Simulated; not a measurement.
## Run report: CH$_{6}$AlNO, molecular dynamics (part 1 of 2)

- system: CH$_{6}$AlNO
- method: RKS r2SCAN/6-31G*

The geometry comes from this level: PBE0-D4/def2-TZVP. Figures and captions count atoms from 1; the log counts them from 0 in places.

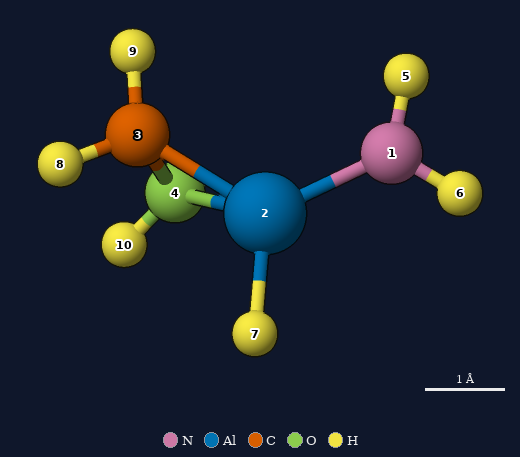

**Figure 1.** The structure as given in the input (ball-and-stick view, seen at a tilt; atoms are numbered from 1 in the order of the input). Sticks mark near contacts.

**Input**
```yaml
crystal:
  periodic: [false, false, false]
  atoms:
    - {symbol: N, position_ang: [-1.547341, 1.041067, 0.636442]}
    - {symbol: Al, position_ang: [0.102568, 0.700532, 0.084012]}
    - {symbol: C, position_ang: [0.908506, -1.054236, 0.264242]}
    - {symbol: O, position_ang: [0.353073, -0.875215, -1.133427]}
    - {symbol: H, position_ang: [-2.155874, 0.391407, 1.105625]}
    - {symbol: H, position_ang: [-2.037553, 1.899269, 0.445754]}
    - {symbol: H, position_ang: [0.979953, 1.879829, -0.508835]}
    - {symbol: H, position_ang: [1.988337, -1.188513, 0.217022]}
    - {symbol: H, position_ang: [0.437467, -1.941562, 0.681894]}
    - {symbol: H, position_ang: [1.054166, -0.903779, -1.789830]}
basis:
  gaussian: {orbitals: "6-31G*"}
hamiltonian: {xc: {name: r2SCAN}}
md: {timestep: 1 fs, n_steps: 30, ensemble: nve, temperature: 1500, initial_velocities: maxwell_boltzmann, seed: 47}
```

Run as:
```bash
dft run in.yaml --threads 2 --pin off --events-out ev --progress --plain --max-ram 4352MiB
```

**Log**
```
Functional definition: r2SCAN
  name "r2SCAN"
  cite "Furness, Kaplan, Ning, Perdew & Sun, J. Phys. Chem. Lett. 11, 8208 (2020) doi:10.1021/acs.jpclett.0c02405"
  cite "Furness, Kaplan, Ning, Perdew & Sun, J. Phys. Chem. Lett. 11, 9248 (2020) doi:10.1021/acs.jpclett.0c03077"
  parent r2scan
  parameter k0 = 0.174
  parameter k1 = 0.065
  parameter a1 = 4.9479
  exchange = r2scan_x(k0 = k0, k1 = k1, a1 = a1)
  correlation = r2scan_c
958 factors; their error is unknown
mean field evaluation 1: about -11254.0218 eV, gradient 7.4e1 eV
mean field evaluation 2: about -11228.2621 eV, gradient 1.2e2 eV
mean field evaluation 4: about -11264.8465 eV, gradient 9.0e0 eV
mean field evaluation 8: about -11265.0279 eV, gradient 2.3e-1 eV
mean field evaluation 16: about -11264.9855 eV, gradient 6.5e-5 eV
mean field -11264.98548474 eV, -413.9805808827 hartree, gradient 1.2e-5 eV, S^2 0.000000; 0 other end points of the search recorded, 0 dependent functions left out
the calculation of the forces begins
reference -11264.98549750 eV, -413.9805813516 hartree; 20, 20 occupied and 56, 56 virtual orbitals, 958 factors
md step     0: t =     0.00 fs  T =  1500.0 K  F+E_penalty+E_count = -11264.98548474 eV  E_kin = 1.551120 eV  conserved = -11263.43436475 eV  (27 SCF iters)
these checks for a lower state are left out or cut short: starts, cluster_reference, orbital_swaps, neighbouring_geometries, increment
958 factors; their error is unknown
mean field -11264.83132240 eV, -413.9749155213 hartree, gradient 7.1e-6 eV, S^2 0.000000; 0 other end points of the search recorded, 0 dependent functions left out
the calculation of the forces begins
reference -11264.83133516 eV, -413.9749159900 hartree; 20, 20 occupied and 56, 56 virtual orbitals, 958 factors
md step     1: t =     1.00 fs  T =  1368.3 K  F+E_penalty+E_count = -11264.83132240 eV  E_kin = 1.414937 eV  conserved = -11263.41638562 eV  (29 SCF iters)
[... from here on the SCF iterations and repeated set-up lines of each step are left out, up to the last step ...]
md step     2: t =     2.00 fs  T =  1167.7 K  F+E_penalty+E_count = -11264.60735977 eV  E_kin = 1.207522 eV  conserved = -11263.39983779 eV  (28 SCF iters)
md step     3: t =     3.00 fs  T =  1105.5 K  F+E_penalty+E_count = -11264.55039475 eV  E_kin = 1.143127 eV  conserved = -11263.40726818 eV  (29 SCF iters)
md step     4: t =     4.00 fs  T =  1127.6 K  F+E_penalty+E_count = -11264.57931663 eV  E_kin = 1.166014 eV  conserved = -11263.41330227 eV  (29 SCF iters)
md step     5: t =     5.00 fs  T =  1125.5 K  F+E_penalty+E_count = -11264.58334499 eV  E_kin = 1.163844 eV  conserved = -11263.41950089 eV  (30 SCF iters)
md step     6: t =     6.00 fs  T =  1020.2 K  F+E_penalty+E_count = -11264.47319659 eV  E_kin = 1.055007 eV  conserved = -11263.41818912 eV  (30 SCF iters)
md step     7: t =     7.00 fs  T =   868.9 K  F+E_penalty+E_count = -11264.29861160 eV  E_kin = 0.898552 eV  conserved = -11263.40006009 eV  (29 SCF iters)
md step     8: t =     8.00 fs  T =   856.1 K  F+E_penalty+E_count = -11264.29225889 eV  E_kin = 0.885251 eV  conserved = -11263.40700822 eV  (29 SCF iters)
md step     9: t =     9.00 fs  T =   902.2 K  F+E_penalty+E_count = -11264.35895535 eV  E_kin = 0.932977 eV  conserved = -11263.42597836 eV  (30 SCF iters)
md step    10: t =    10.00 fs  T =   808.2 K  F+E_penalty+E_count = -11264.25059808 eV  E_kin = 0.835725 eV  conserved = -11263.41487352 eV  (29 SCF iters)
md step    11: t =    11.00 fs  T =   669.1 K  F+E_penalty+E_count = -11264.09718659 eV  E_kin = 0.691943 eV  conserved = -11263.40524348 eV  (30 SCF iters)
md step    12: t =    12.00 fs  T =   603.8 K  F+E_penalty+E_count = -11264.03477285 eV  E_kin = 0.624379 eV  conserved = -11263.41039389 eV  (31 SCF iters)
md step    13: t =    13.00 fs  T =   579.2 K  F+E_penalty+E_count = -11264.00809120 eV  E_kin = 0.598980 eV  conserved = -11263.40911106 eV  (31 SCF iters)
md step    14: t =    14.00 fs  T =   584.1 K  F+E_penalty+E_count = -11264.01511999 eV  E_kin = 0.604025 eV  conserved = -11263.41109489 eV  (31 SCF iters)
md step    15: t =    15.00 fs  T =   585.8 K  F+E_penalty+E_count = -11264.02292124 eV  E_kin = 0.605756 eV  conserved = -11263.41716520 eV  (30 SCF iters)
md step    16: t =    16.00 fs  T =   534.3 K  F+E_penalty+E_count = -11263.96471210 eV  E_kin = 0.552475 eV  conserved = -11263.41223672 eV  (30 SCF iters)
md step    17: t =    17.00 fs  T =   489.7 K  F+E_penalty+E_count = -11263.91476203 eV  E_kin = 0.506337 eV  conserved = -11263.40842453 eV  (30 SCF iters)
md step    18: t =    18.00 fs  T =   488.3 K  F+E_penalty+E_count = -11263.92160969 eV  E_kin = 0.504948 eV  conserved = -11263.41666210 eV  (29 SCF iters)
md step    19: t =    19.00 fs  T =   476.0 K  F+E_penalty+E_count = -11263.90214145 eV  E_kin = 0.492223 eV  conserved = -11263.40991889 eV  (30 SCF iters)
md step    20: t =    20.00 fs  T =   491.5 K  F+E_penalty+E_count = -11263.92028173 eV  E_kin = 0.508280 eV  conserved = -11263.41200139 eV  (31 SCF iters)
md step    21: t =    21.00 fs  T =   513.1 K  F+E_penalty+E_count = -11263.94596226 eV  E_kin = 0.530559 eV  conserved = -11263.41540321 eV  (30 SCF iters)
md step    22: t =    22.00 fs  T =   502.4 K  F+E_penalty+E_count = -11263.92715534 eV  E_kin = 0.519523 eV  conserved = -11263.40763204 eV  (31 SCF iters)
md step    23: t =    23.00 fs  T =   534.9 K  F+E_penalty+E_count = -11263.95801669 eV  E_kin = 0.553079 eV  conserved = -11263.40493724 eV  (30 SCF iters)
md step    24: t =    24.00 fs  T =   641.2 K  F+E_penalty+E_count = -11264.07552443 eV  E_kin = 0.663086 eV  conserved = -11263.41243820 eV  (30 SCF iters)
md step    25: t =    25.00 fs  T =   731.8 K  F+E_penalty+E_count = -11264.17657709 eV  E_kin = 0.756774 eV  conserved = -11263.41980312 eV  (30 SCF iters)
md step    26: t =    26.00 fs  T =   730.2 K  F+E_penalty+E_count = -11264.17038489 eV  E_kin = 0.755077 eV  conserved = -11263.41530838 eV  (31 SCF iters)
md step    27: t =    27.00 fs  T =   694.9 K  F+E_penalty+E_count = -11264.12669138 eV  E_kin = 0.718534 eV  conserved = -11263.40815689 eV  (30 SCF iters)
md step    28: t =    28.00 fs  T =   730.7 K  F+E_penalty+E_count = -11264.16292756 eV  E_kin = 0.755565 eV  conserved = -11263.40736290 eV  (30 SCF iters)
md step    29: t =    29.00 fs  T =   818.5 K  F+E_penalty+E_count = -11264.26800397 eV  E_kin = 0.846347 eV  conserved = -11263.42165688 eV  (30 SCF iters)
these checks for a lower state are left out or cut short: starts, cluster_reference, orbital_swaps, neighbouring_geometries, increment
958 factors; their error is unknown
mean field -11264.25120516 eV, -413.9535966060 hartree, gradient 6.4e-6 eV, S^2 0.000000; 0 other end points of the search recorded, 0 dependent functions left out
the calculation of the forces begins
reference -11264.25121799 eV, -413.9535970776 hartree; 20, 20 occupied and 56, 56 virtual orbitals, 958 factors
958 factors; their error is unknown
mean field evaluation 256: about -11264.2454 eV, gradient 4.9e0 eV
mean field -11264.25120516 eV, -413.9535966060 hartree, gradient 1.1e-5 eV, S^2 0.000000; 1 other end points of the search recorded, 0 dependent functions left out
the calculation of the forces begins
reference -11264.25121799 eV, -413.9535970776 hartree; 20, 20 occupied and 56, 56 virtual orbitals, 958 factors
md step    30: t =    30.00 fs  T =   804.5 K  F+E_penalty+E_count = -11264.25120516 eV  E_kin = 0.831890 eV  conserved = -11263.41931480 eV  (29 SCF iters)
```

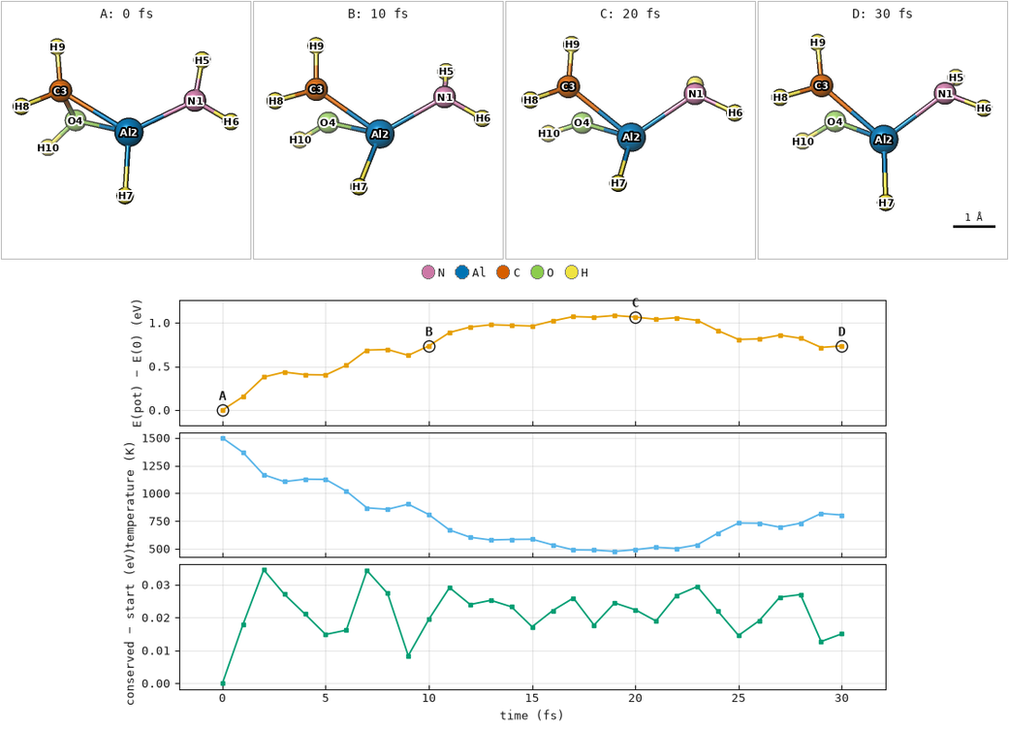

**Figure 2.** Frames of the molecular dynamics (ball-and-stick, seen at a tilt) above the curves, on which the letters mark them. The trajectory kept here has 31 frames over 30 fs. The temperature starts at 1500 K, ranges from 476 to 1500 K and averages 610 K over the second half. The potential energy ends 0.734 eV above its first value. The conserved quantity stays within 0.035 eV. After an unweighted best fit of the last frame on the first, the root-mean-square displacement is 0.36 Å, and H5 has moved furthest (0.74 Å).

```
Total energy: -11264.25121799 eV, -413.9535970776 hartree
Atom 0 at    -1.505392     0.830583     0.711589 Å, force    -1.131984     2.265509    -0.410366 eV/Å
Atom 1 at     0.184751     0.783386    -0.049093 Å, force    -0.557676     0.166530     1.233259 eV/Å
Atom 2 at     0.795231    -1.048348     0.425652 Å, force     0.294874     0.402801    -0.883172 eV/Å
Atom 3 at     0.280775    -0.821205    -1.098138 Å, force     0.019325    -0.285291     0.038661 eV/Å
Atom 4 at    -2.288737     0.330405     0.246359 Å, force     0.705945     0.293201     0.422695 eV/Å
Atom 5 at    -1.910882     1.805545     0.962355 Å, force     0.847670    -2.026360    -0.633446 eV/Å
Atom 6 at     1.104865     2.174437    -0.361276 Å, force    -0.510710    -1.084938     0.083009 eV/Å
Atom 7 at     1.810651    -1.349638     0.295553 Å, force     1.237858    -0.057031    -0.161859 eV/Å
Atom 8 at     0.314276    -1.950281     0.796369 Å, force    -0.787366     0.194882     0.072043 eV/Å
Atom 9 at     0.950853    -1.094153    -1.752505 Å, force    -0.117936     0.130697     0.239176 eV/Å
Dipole moment:     0.196550    -0.317986    -0.479537 e Å
```

**Trajectory as extended XYZ (Å, eV, eV/Å), 21 of the 31 frames kept, from step=0 to step=30**
```
10
Properties=species:S:1:pos:R:3:forces:R:3 step=0 time_fs=0.0 energy=-11264.98548 temperature=1500.0
N    -1.5473    1.0411    0.6364    0.0043   0.0312   0.0081
Al    0.1026    0.7005    0.0840    0.1535   0.0906   0.0029
C     0.9085   -1.0542    0.2642    0.1270  -0.0025   0.3515
O     0.3531   -0.8752   -1.1334   -0.5058  -0.0960  -0.0806
H    -2.1559    0.3914    1.1056   -0.1548  -0.1598   0.1305
H    -2.0376    1.8993    0.4458   -0.1408   0.2100  -0.0553
H     0.9800    1.8798   -0.5088    0.0552   0.0859  -0.0417
H     1.9883   -1.1885    0.2170    0.1494  -0.0488  -0.0363
H     0.4375   -1.9416    0.6819   -0.0574  -0.1374   0.0164
H     1.0542   -0.9038   -1.7898    0.3695   0.0268  -0.2955
10
Properties=species:S:1:pos:R:3:forces:R:3 step=2 time_fs=2.0 energy=-11264.60736 temperature=1167.7
N    -1.5331    1.0269    0.6547   -2.8166   0.9866   0.1981
Al    0.1022    0.6994    0.0676    0.1317   0.0548   0.1246
C     0.8934   -1.0267    0.2861    1.6065  -1.0759  -0.0547
O     0.3552   -0.8687   -1.1394   -2.8199   0.2543   2.3275
H    -2.2079    0.2711    1.0053    1.2544   1.7520  -0.7320
H    -2.0552    1.9645    0.4479    1.1256  -2.5432   0.5917
H     1.0815    1.8099   -0.4057    0.1730   0.5248  -0.2330
H     2.0008   -1.2342    0.2199   -0.9241   0.4167   0.0960
H     0.4378   -1.9213    0.7169   -0.2204  -0.0457  -0.1477
H     0.9687   -0.9562   -1.8119    2.4900  -0.3244  -2.1705
10
Properties=species:S:1:pos:R:3:forces:R:3 step=3 time_fs=3.0 energy=-11264.55040 temperature=1105.5
N    -1.5286    1.0207    0.6640   -3.0517   0.8347   0.0939
Al    0.1021    0.6989    0.0594    0.1807   0.1798   0.1200
C     0.8875   -1.0140    0.2971    1.9053  -1.6079  -0.1750
O     0.3538   -0.8653   -1.1404   -1.7109   0.1643   1.1088
H    -2.2187    0.2324    0.9457    1.4639   2.0922  -0.6779
H    -2.0496    1.9649    0.4565    1.1196  -2.6858   0.6142
H     1.1346    1.7817   -0.3572    0.1387   0.6068  -0.2582
H     1.9958   -1.2521    0.2224   -1.0627   0.5886   0.1586
H     0.4352   -1.9121    0.7326   -0.2643   0.0290  -0.2181
H     0.9598   -0.9863   -1.8524    1.2814  -0.2016  -0.7663
10
Properties=species:S:1:pos:R:3:forces:R:3 step=4 time_fs=4.0 energy=-11264.57932 temperature=1127.6
N    -1.5261    1.0151    0.6734   -2.5470   0.4206  -0.0569
Al    0.1020    0.6984    0.0513    0.2911   0.3939   0.1080
C     0.8832   -1.0026    0.3079    1.8574  -2.0305  -0.2544
O     0.3515   -0.8618   -1.1408   -0.3802  -0.1135  -0.5109
H    -2.2154    0.2136    0.8797    1.3148   1.9610  -0.4439
H    -2.0334    1.9397    0.4710    0.7636  -2.1070   0.4823
H     1.1890    1.7592   -0.3111    0.0169   0.5867  -0.2498
H     1.9807   -1.2644    0.2264   -0.8961   0.6768   0.1962
H     0.4300   -1.9027    0.7463   -0.2951   0.0943  -0.2655
H     0.9632   -1.0184   -1.9002   -0.1255   0.1176   0.9948
10
Properties=species:S:1:pos:R:3:forces:R:3 step=6 time_fs=6.0 energy=-11264.47320 temperature=1020.2
N    -1.5255    1.0043    0.6920    0.8819  -1.5433   0.0256
Al    0.1023    0.6979    0.0351    0.6647   0.9214   0.1543
C     0.8786   -0.9849    0.3288    0.7668  -2.3160  -0.3521
O     0.3465   -0.8552   -1.1431    0.6467  -0.4939  -1.7929
H    -2.1761    0.2263    0.7379   -0.0966   0.1832   0.1004
H    -1.9865    1.8426    0.5108   -1.2045   1.6514  -0.2933
H     1.2964    1.7302   -0.2260   -0.4091   0.3581  -0.2178
H     1.9291   -1.2697    0.2401    0.2843   0.5256   0.1536
H     0.4109   -1.8807    0.7658   -0.3371   0.1314  -0.2743
H     0.9585   -1.0763   -1.9566   -1.1971   0.5823   2.4966
```

Timing: the run behind this (10 atoms in its input) took 2 min of wall time on 2 threads of Arm Neoverse N1. The host was shared, and the program was a development build.
